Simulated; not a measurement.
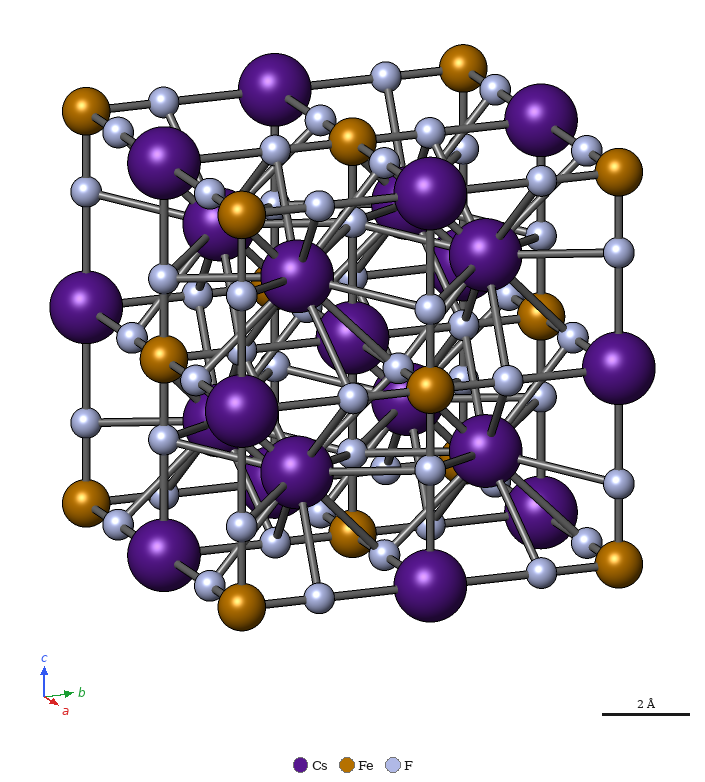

**Figure 1.** The structure as given in the input (ball-and-stick view of the cell 4 times as large as that of the calculation, set on its symmetry axes, seen slightly off an axis).

**Cs3FeF6: single-point calculation**

The run: single-point calculation of Cs3FeF6 (10 atoms in the cell). Method and program: DFT PBE+U, scalar-relativistic, plane waves, PAW, Ueff = 5.3 eV on Fe d, spin-polarised.

The structure derives from a Materials Project entry. Figures and captions count atoms from 1; the log counts them from 0 in places.

### Input
```yaml
crystal:
  lattice:
    - [0.0, 4.72943442, 4.72943442]
    - [4.72943442, 0.0, 4.72943442]
    - [4.72943442, 4.72943442, 0.0]
  atoms:
    - { symbol: Cs, position: [0.25, 0.25, 0.25] }
    - { symbol: Cs, position: [0.75, 0.75, 0.75] }
    - { symbol: Cs, position: [0.5, 0.5, 0.5] }
    - { symbol: Fe, position: [0.0, 0.0, 0.0], spin: 4.0 }
    - { symbol: F, position: [0.79471355, 0.20528645, 0.20528645] }
    - { symbol: F, position: [0.20528645, 0.79471355, 0.79471355] }
    - { symbol: F, position: [0.20528645, 0.79471355, 0.20528645] }
    - { symbol: F, position: [0.79471355, 0.20528645, 0.79471355] }
    - { symbol: F, position: [0.20528645, 0.20528645, 0.79471355] }
    - { symbol: F, position: [0.79471355, 0.79471355, 0.20528645] }
magnetization:
  spin_polarized: true
basis:
  ecutwfc: 420
  fft_grid_basis: typed
kpoints:
  mp_grid: { grid: [6, 6, 6] }
hamiltonian:
  xc: pbe
  hubbard: { sites: [{ species: Fe, l: d, u_eff: 5.3 }] }
  pseudopotentials: { kind: paw }
scf:
  occupations: { method: gaussian, width: 0.05 }
output:
  forces: true
  stress: true
  eigenvalues: true
  bader: true
  write_density: true
  volumetric_format: npy
  populations: true
  elf: true
```

Run as:
```bash
dft run input.yaml --threads 2 --pin off --max-ram 4096MiB --backend cpu --events-out ev --progress --plain --runs-dir out
```

### Output
```
Cs: projections on atomic orbitals take those of the free atom [Kr 4d10] 5s2 5p6 6s1, of charge +0.00 (hamiltonian.pseudopotentials.projection_atoms); the dataset's partial waves leave at most 8.5e-6 of an orbital's norm unspanned inside its sphere
Fe: projections on atomic orbitals take those of the free atom [Ne] 3s2 3p6 3d6 4s2, of charge +0.00 (hamiltonian.pseudopotentials.projection_atoms); the dataset's partial waves leave at most 1.1e-6 of an orbital's norm unspanned inside its sphere
F: projections on atomic orbitals take those of the free atom [He] 2s2 2p5, of charge +0.00 (hamiltonian.pseudopotentials.projection_atoms); the dataset's partial waves leave at most 1.6e-8 of an orbital's norm unspanned inside its sphere
Engine: dft, aarch64-unknown-linux-gnu
Pseudopotentials: kind: paw
Pseudopotential: Cs, paw, valence charge 9, recommended cutoff 420 eV (normal), Cs.paw
Pseudopotential: Fe, paw, valence charge 16, recommended cutoff 420 eV (normal), Fe.paw
Pseudopotential: F, paw, valence charge 7, recommended cutoff 420 eV (normal), F.paw
Functional definition: PBE
  parameter kappa = 0.804
  parameter beta = 0.06672455060314922
  exchange = pbe_x(kappa = kappa, mu = beta*pi^2/3)
  correlation = pbe_c(beta = beta)
Crystal: 10 atoms, lattice volume = 211.572 Å³
Basis set: ecut = 420 eV, 4111 PW (Γ), exchange–correlation on 90×90×90 points (8 copies of the dense FFT grid, shifted against one another)
Bands: 55, of which v1, the nominal top of the filled ones, is band 43 counted from 1 (42 counted from 0)
Symmetry: 48 space group operations
Space group: Fm-3m (ITA 225), of the structure as read, at distance tolerance 6.0e-5 Å
Magnetic group: BNS 225.116 (UNI 1618), of the structure as read, at distance tolerance 6.0e-5 Å
k-points: 16 of 216
Non-local potential: Cs, projectors of the file, l = 0: 3, l = 1: 2, l = 2: 2, l = 3: 2
Non-local potential: Fe, projectors of the file, l = 0: 3, l = 1: 2, l = 2: 3, l = 3: 1
Non-local potential: F, projectors of the file, l = 0: 2, l = 1: 2, l = 2: 1
PAW form: soft (Blöchl's): semilocal exchange-correlation on the pseudo side does not see the compensation charge
PAW one-centre angular grid: Cs, 194 points (default); XC on 64 Gauss nodes
PAW one-centre angular grid: Fe, 590 points (default); XC on 64 Gauss nodes
PAW one-centre angular grid: F, 110 points (default); XC on 64 Gauss nodes
Initial density: superposition of atomic densities (chi_scale 0.1, normalization cell, long waves kept (reshape's long-wave potential 0.02 eV rms))
Starting moments: Σ|m| = 4 μB on 1 of 10 sites
Initial wavefunctions: pseudopotential atomic-orbital guess
Functional: x = pbe(κ = 0.804, μ = 0.2195149727645171), c = pbe(β = 0.06672455060314922)
SCF iter   1: F=—  HF=-26362.293841 eV  |F-HF|=—  |Δ(HF+E_count)|=         —  Δρ=1.26e-1 (↑8.35e-2 ↓1.26e-1)  dr2=7.95e1  dr2_m=1.27e0  M=3.912 μB ∫|m|=3.918 μB  β_m=0.30  ethr=3.10e-3  ⟨swp⟩=10.1  Hψ=8431  notcnv=0  defer=2
preconditioner: auto → Kerker (q_TF=auto, 2.344 Å⁻¹)  [metal: Δε(μ)=0.008 eV  Ē_g=11.236 eV  σ=0.050 eV  W_gap=0.09  n_scr=58 (ndim 8)  ℏωp=21.5 eV  f_vac=0.000  D(μ)=15.19/eV (n_scr^D=168)]
spin=Collinear: Kerker preconditioning applied to the charge; magnetization (m = ρ↑ − ρ↓) channel mixes plain (no charge-response kernel on spin).
SCF iter   2: F=—  HF=-26352.390194 eV  |F-HF|=—  |Δ(HF+E_count)|=    9.90e0  Δρ=5.15e-2 (↑2.25e-2 ↓5.15e-2)  dr2=9.35e0  dr2_m=1.98e0  M=5.000 μB ∫|m|=5.002 μB  β_m=1.00  ethr=3.10e-3  ⟨swp⟩=4.0  Hψ=4681  notcnv=0  defer=128
preconditioner: auto → Resta (q_TF=auto, 2.344 Å⁻¹)  ε∞=5.0  [insulator: Δε(μ)=2.714 eV  Ē_g=9.850 eV  σ=0.050 eV  W_gap=1.00  n_scr=58 (ndim 8)  ℏωp=19.6 eV  f_vac=0.006  D(μ)=0.00/eV (n_scr^D=0)  ε∞_Penn≈5.0]
spin=Collinear: Resta preconditioning applied to the charge; magnetization (m = ρ↑ − ρ↓) channel mixes plain (no charge-response kernel on spin).
SCF iter   3: F=—  HF=-26350.918674 eV  |F-HF|=—  |Δ(HF+E_count)|=    1.47e0  Δρ=1.55e-2 (↑1.33e-2 ↓1.55e-2)  dr2=4.72e0  dr2_m=9.90e-3  M=5.000 μB ∫|m|=5.013 μB  β_m=1.00  ethr=3.10e-3  ⟨swp⟩=3.0  Hψ=3745  notcnv=0  defer=173
SCF iter   4: F=—  HF=-26350.217633 eV  |F-HF|=—  |Δ(HF+E_count)|=   7.01e-1  Δρ=1.06e-2 (↑8.70e-3 ↓1.06e-2)  dr2=7.05e-1  dr2_m=2.68e-2  M=5.000 μB ∫|m|=5.012 μB  β_m=0.30  ethr=3.10e-3  ⟨swp⟩=3.3  Hψ=3810  notcnv=0  defer=195
SCF iter   5: F=—  HF=-26350.138332 eV  |F-HF|=—  |Δ(HF+E_count)|=   7.93e-2  Δρ=4.98e-3 (↑4.98e-3 ↓3.81e-3)  dr2=1.16e-1  dr2_m=2.27e-3  M=5.000 μB ∫|m|=5.018 μB  β_m=1.00  ethr=8.30e-4  ⟨swp⟩=3.3  Hψ=3833  notcnv=0  defer=194
SCF iter   6: F=—  HF=-26350.261428 eV  |F-HF|=—  |Δ(HF+E_count)|=   1.23e-1  Δρ=2.61e-3 (↑2.61e-3 ↓2.46e-3)  dr2=3.72e-2  dr2_m=2.44e-4  M=5.000 μB ∫|m|=5.021 μB  β_m=0.30  ethr=1.37e-4  ⟨swp⟩=2.5  Hψ=2925  notcnv=0  defer=194
SCF iter   7: F=—  HF=-26350.342263 eV  |F-HF|=—  |Δ(HF+E_count)|=   8.08e-2  Δρ=3.00e-3 (↑1.85e-3 ↓3.00e-3)  dr2=3.19e-2  dr2_m=1.72e-3  M=5.000 μB ∫|m|=5.020 μB  β_m=0.30  ethr=4.37e-5  ⟨swp⟩=2.6  Hψ=3303  notcnv=0  defer=194
Mixer restart at iter 7: flushing history
spin-set hold released at iteration 7 (site moments contracting): the magnetisation degrees of freedom join the quasi-Newton model from the next iteration; the mixer history was flushed
SCF iter   8: F=—  HF=-26350.364293 eV  |F-HF|=—  |Δ(HF+E_count)|=   2.20e-2  Δρ=6.96e-4 (↑6.96e-4 ↓6.23e-4)  dr2=1.34e-3  dr2_m=3.80e-4  M=5.000 μB ∫|m|=5.022 μB  β_m=0.49  ethr=3.76e-5  ⟨swp⟩=2.0  Hψ=3042  notcnv=0  defer=194
SCF iter   9: F=—  HF=-26350.392568 eV  |F-HF|=—  |Δ(HF+E_count)|=   2.83e-2  Δρ=6.21e-4 (↑6.21e-4 ↓5.19e-4)  dr2=9.69e-4  dr2_m=1.95e-4  M=5.000 μB ∫|m|=5.023 μB  β_m=0.56  ethr=1.57e-6  ⟨swp⟩=2.0  Hψ=2987  notcnv=0  defer=194
SCF iter  10: F=—  HF=-26350.396517 eV  |F-HF|=—  |Δ(HF+E_count)|=   3.95e-3  Δρ=1.90e-4 (↑1.37e-4 ↓1.90e-4)  dr2=1.12e-4  dr2_m=4.08e-5  M=5.000 μB ∫|m|=5.024 μB  β_m=0.71  ethr=1.14e-6  ⟨swp⟩=2.0  Hψ=3111  notcnv=0  defer=194
SCF iter  11: F=—  HF=-26350.396547 eV  |F-HF|=—  |Δ(HF+E_count)|=   3.06e-5  Δρ=5.02e-5 (↑3.67e-5 ↓5.02e-5)  dr2=1.36e-5  dr2_m=3.80e-7  M=5.000 μB ∫|m|=5.024 μB  β_m=0.69  ethr=1.32e-7  ⟨swp⟩=2.0  Hψ=2607  notcnv=0  defer=194
SCF iter  12: F=—  HF=-26350.396550 eV  |F-HF|=—  |Δ(HF+E_count)|=   2.42e-6  Δρ=2.99e-5 (↑1.67e-5 ↓2.99e-5)  dr2=2.98e-6  dr2_m=3.75e-7  M=5.000 μB ∫|m|=5.024 μB  β_m=0.85  ethr=1.59e-8  ⟨swp⟩=2.0  Hψ=2861  notcnv=0  defer=194
SCF iter  13: F=—  HF=-26350.396552 eV  |F-HF|=—  |Δ(HF+E_count)|=   2.50e-6  Δρ=7.68e-6 (↑2.90e-6 ↓7.68e-6)  dr2=2.19e-7  dr2_m=3.10e-8  M=5.000 μB ∫|m|=5.024 μB  β_m=0.92  ethr=3.50e-9  ⟨swp⟩=2.0  Hψ=2462  notcnv=0  defer=194
SCF iter  14: F=-26350.396552 eV  HF=-26350.396552 eV  |F-HF|=2.55e-9  |Δ(HF+E_count)|=   9.55e-8  Δρ=2.12e-6 (↑1.35e-6 ↓2.12e-6)  dr2=2.29e-8  dr2_m=7.05e-10  M=5.000 μB ∫|m|=5.024 μB  ethr=1.18e-10  ⟨swp⟩=13.2  Hψ=9076  notcnv=0
SCF 1 converged in 14 iterations: F = -26350.396552 eV  dr2 = 2.29e-8
  greatest PAW one-centre occupation: 1.002 electrons in one spin orbital (limit 2), on the Fe atom at site 3 (counted from 0), in its partial waves of l = 1
```

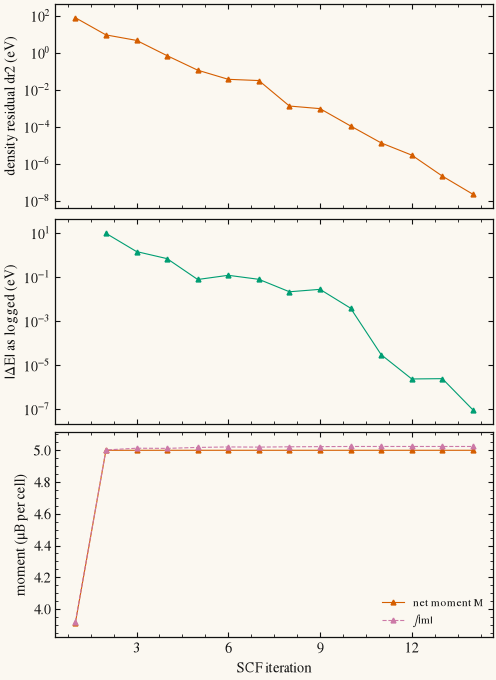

**Figure 2.** Convergence of the self-consistent field: density residual dr2, size of the energy change and magnetic moment against the SCF iteration. The residual falls at every step. The net moment goes from 3.9 to 5.0 μB per cell.

```
SCF converged after 14 iterations
Magnetization: 5.0000 μB (45.0000 up, 40.0000 down)
Absolute magnetization: 5.0238 μB (∫|ρ↑−ρ↓|, with the PAW one-centre terms)
Spin contamination: 0.0026 ħ² per cell (⟨S²⟩ above its minimum at these occupations)
Per-site moments (μB) at R_I (Å): [(0.0007670595572430067, 1.3904770416691996), (0.0007670595572426492, 1.3904770416691994), (0.00947603082929804, 1.1499084361135723), (4.04735794537927, 0.8009832621364275), (0.08438678388338046, 0.8009832621364275), (0.08438678388338051, 0.8009832621364275), (0.08438678388338074, 0.8009832621364275), (0.08438678388338056, 0.8009832621364275), (0.08438678388338076, 0.8009832621364275), (0.08438678388338093, 0.8009832621364275)]
Free energy (F): -26350.396552 eV
Harris-Foulkes:  -26350.396552 eV  (|F-HF|=2.55e-9)
Internal energy: -26350.396552 eV  (E = F + TS)
E sigma→0 (E₀):  -26350.396552 eV
Fermi energy:    5.276271 eV
--- Per-component energies (eV) ---
  E_band       = -771.299982
  E_kinetic    = 2001.343734
  E_local      = -9567.203511  (includes V_loc(G=0)·N_el)
  E_nonlocal   = 755.597522
  E_hartree    = 3973.893802
  E_xc         = -1120.306703
  E_vxc        = -1145.357044  (∫ρ·V_xc dr)
  E_hubbard    = 1.509856  (on-site DFT+U / exact-exchange correction)
  E_vhub       = -11.909376  (the Hubbard potential's part of the band-sum identity)
  E_paw        = -17767.555398  (= ΣΔE_a)
  E_vpaw       = -751.579688  (= ΣTr[D̂ρ^β])
  E_aug_tail   = 0.013926  (compensation charges beyond the density's cutoff)
  E_ewald      = -4627.689781
  E_smearing   = -0.000000  (= −TS)
  E_closure    = -0.000000  (closes the sum)
  Σ components = -26350.396552   (vs F -26350.396552, Δ=0.00e0)
--- Forces (eV/Å), atoms counted from 1 ---
  atom   1  Cs     0.00000000     0.00000000     0.00000000
  atom   2  Cs     0.00000000     0.00000000    -0.00000000
  atom   3  Cs     0.00000000    -0.00000000     0.00000000
  atom   4  Fe    -0.00000000    -0.00000000     0.00000000
  atom   5  F      0.39717441     0.00000000    -0.00000000
  atom   6  F     -0.39717441    -0.00000000     0.00000000
  atom   7  F     -0.00000000     0.39717441     0.00000000
  atom   8  F      0.00000000    -0.39717441    -0.00000000
  atom   9  F      0.00000000     0.00000000     0.39717441
  atom  10  F      0.00000000     0.00000000    -0.39717441
  max |Σ_I F_I| component: 1.66e-16 eV/Å
--- Stress (GPa, compression-positive) ---
        2.625203       0.000000      -0.000000
        0.000000       2.625203       0.000000
        0.000000       0.000000       2.625203
  P = ⅓ Tr σ = 2.6252 GPa (26.252 kbar)
--- Band table (eV; the first three rows and the last of 32) ---
  k-point 0 ↑: bands = ["-87.2444", "-53.1805", "-53.1805", "-53.1805", "-17.5512", "-17.1130", "-17.1130", "-17.0662", "-17.0662", "-17.0662", "-15.6146", "-15.6134", "-14.7934", "-3.4059", "-3.4059", "-3.4059", "-3.3965", "-3.3965", "-2.6897", "-2.6897", "-2.6897", "-2.5081", "-2.5081", "-2.5081", "-1.8836", "-1.8836", "-1.8836", "-0.6814", "1.0718", "1.0718", "1.0718", "1.8059", "1.8059", "1.8059", "1.8295", "1.8295", "1.8295", "2.0014", "2.0014", "2.0014", "2.3091", "2.3091", "2.3091", "2.9043", "2.9043", "8.8488", "10.1299", "10.1299", "11.2650", "11.2650", "11.2650", "11.3808", "11.3808", "11.3808", "13.8010"]
  k-point 1 ↑: bands = ["-87.2444", "-53.1805", "-53.1805", "-53.1805", "-17.5349", "-17.1154", "-17.1154", "-17.0841", "-17.0639", "-17.0639", "-15.6165", "-15.6160", "-14.7895", "-3.4581", "-3.4581", "-3.3869", "-3.3869", "-3.3757", "-2.6302", "-2.6302", "-2.6199", "-2.5275", "-2.5148", "-2.5148", "-1.9953", "-1.8191", "-1.8191", "-0.5154", "0.9123", "0.9123", "0.9792", "1.7492", "1.7855", "1.7855", "1.8180", "1.8180", "1.8401", "1.9186", "1.9549", "1.9549", "2.2970", "2.3041", "2.3041", "3.0518", "3.0518", "9.1465", "10.2931", "10.2931", "10.9738", "11.1682", "11.1682", "11.5601", "11.5601", "11.6906", "13.1245"]
  k-point 2 ↑: bands = ["-87.2444", "-53.1805", "-53.1805", "-53.1805", "-17.4978", "-17.1244", "-17.1196", "-17.1196", "-17.0598", "-17.0598", "-15.6222", "-15.6194", "-14.7817", "-3.5545", "-3.5545", "-3.3483", "-3.3483", "-3.2980", "-2.6473", "-2.5531", "-2.5531", "-2.5229", "-2.5229", "-2.4038", "-2.1714", "-1.6622", "-1.6622", "-0.1772", "0.6009", "0.6009", "0.7016", "1.6574", "1.7502", "1.7502", "1.7714", "1.7855", "1.7855", "1.8631", "1.9021", "1.9021", "2.2717", "2.2930", "2.2930", "3.2864", "3.2864", "9.8600", "10.7485", "10.7485", "10.9178", "11.0975", "11.0975", "11.5174", "11.7625", "11.7625", "12.5835"]
  k-point 15 ↓: bands = ["-81.9863", "-48.0499", "-48.0499", "-48.0499", "-17.2924", "-16.9369", "-16.9144", "-16.9063", "-16.8519", "-16.8124", "-15.6257", "-15.6224", "-14.7611", "-2.8052", "-2.7257", "-2.5976", "-2.5290", "-2.3736", "-2.3309", "-1.9963", "-1.9165", "-1.9092", "-0.2393", "0.4974", "0.5873", "0.8060", "0.8819", "1.0128", "1.0185", "1.0464", "1.0907", "1.8683", "1.9049", "1.9502", "2.0983", "2.1803", "2.2114", "2.2892", "2.3842", "2.4260", "7.1888", "7.2284", "7.2428", "7.7731", "7.8573", "10.4331", "10.5124", "10.9801", "11.1086", "11.1728", "11.5029", "11.5961", "12.1961", "12.3421", "12.8388"]
Occupation matrices written to [file]
--- Löwdin populations: 10 sites ---
  site symbol       q [e]    m [muB]
     0     Cs      8.1163     0.0020
     1     Cs      8.1163     0.0020
     2     Cs      8.1025     0.0074
     3     Fe     14.1211     4.2546
     4      F      7.6921     0.1161
     5      F      7.6921     0.1161
     6      F      7.6921     0.1161
     7      F      7.6921     0.1161
     8      F      7.6921     0.1161
     9      F      7.6921     0.1161
  spilling = 0.004600 (of n_electrons = 85.000000)
--- Bader charges: 10 sites ---
  site symbol  charge [e]  shift [e]    m [muB]
     0     Cs      0.9135     0.0000     0.0020
     1     Cs      0.9135     0.0000     0.0020
     2     Cs      0.8987     0.0000     0.0190
     3     Fe      2.0774     0.0028     4.3629
     4      F     -0.8005     0.0005     0.1024
     5      F     -0.8005     0.0005     0.1024
     6      F     -0.8005     0.0005     0.1024
     7      F     -0.8005     0.0005     0.1024
     8      F     -0.8005     0.0005     0.1024
     9      F     -0.8005     0.0005     0.1024
  estimated error of the sums over rays = 3.8e-4 e
```

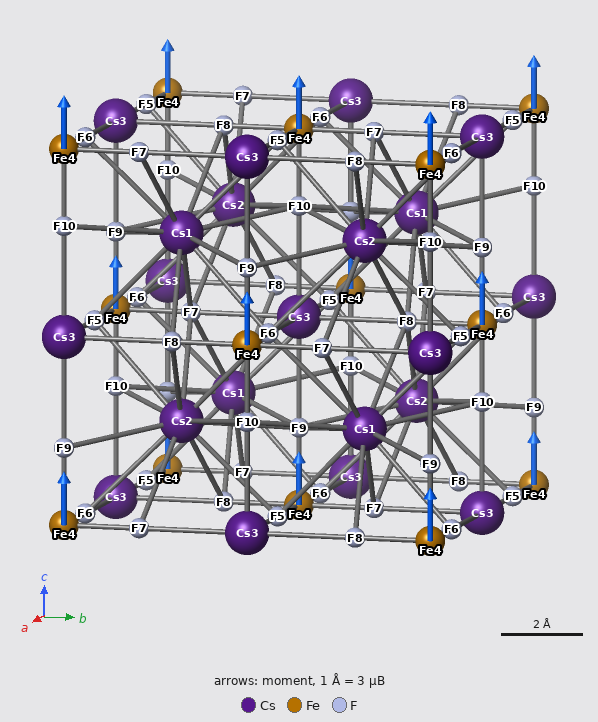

**Figure 3.** Magnetic moments of the sites as blue arrows (ball-and-stick view of the cell 4 times as large as that of the calculation, set on its symmetry axes, seen slightly off an axis; atoms are numbered from 1 in the order of the input); small moments hardly show. The run is collinear, so the axis drawn is arbitrary. Site moments: Fe4 (4.05 μB); all 6 F atoms (0.08 μB). They are counted near the atoms and needn't add up to the moment of the cell.

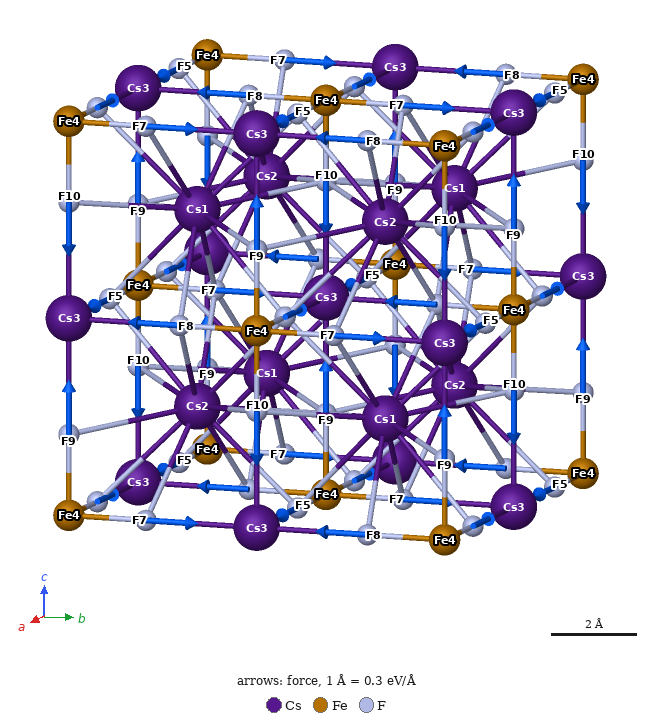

**Figure 4.** Forces on the atoms as blue arrows (ball-and-stick view of the cell 4 times as large as that of the calculation, set on its symmetry axes, seen slightly off an axis; atoms are numbered from 1 in the order of the input). The largest act on all 6 F atoms (0.40 eV/Å). The geometry is not a stationary point of this energy.

### Results in brief

```tsv
quantity	value
outcome	converged
space group (tolerance 0.01 Å)	Fm-3m (225)
electrons treated	85
free energy	−26350.3966 eV
Fermi energy	5.276 eV
gap on the k-point mesh	3.78 eV
net moment of the cell	5.00 μB
integrated absolute moment	5.02 μB
pressure	2.63 GPa
largest force (length of the vector)	0.397 eV/Å
hardware	2 threads of Arm Neoverse N1, 98 GiB of memory available, shared host
wall time	83 s (CPU time 2.7 min)
peak memory	0.76 GiB
```
